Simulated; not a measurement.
# Band structure of KF

Carobbiite (KF) in the cubic space group Fm3̄m, with a = 5.344 Å. The plot shows bands computed with PBE (a plane-wave cutoff of 420 eV and 8 × 8 × 8 k-points). Dots are the computed points. Zero is the top of the valence band.

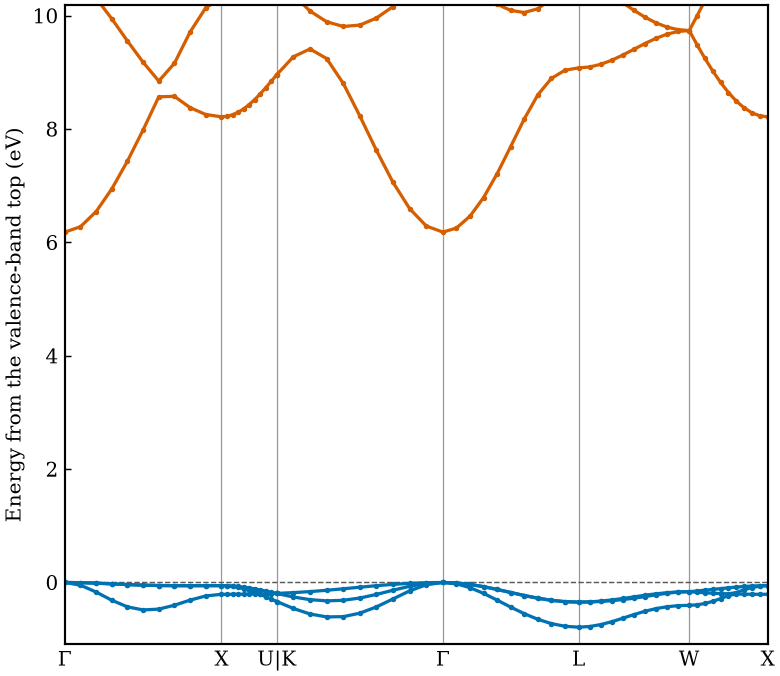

Both band edges lie at Γ on this path. The gap is 6.18 eV and direct on this path, to within 0.01 eV. The uppermost set of filled bands, three in number, spans 0.8 eV on these lines. PBE as a rule gives too small a gap, so the measured one is probably larger.

Run time: 2.1 s on 1 × NVIDIA GB200 (shared by up to 2 runs) with 24 threads of Arm Neoverse V2, shared host (SCF and bands, PBE, KF, 2 atoms, k-mesh 8×8×8, cutoff 420 eV).
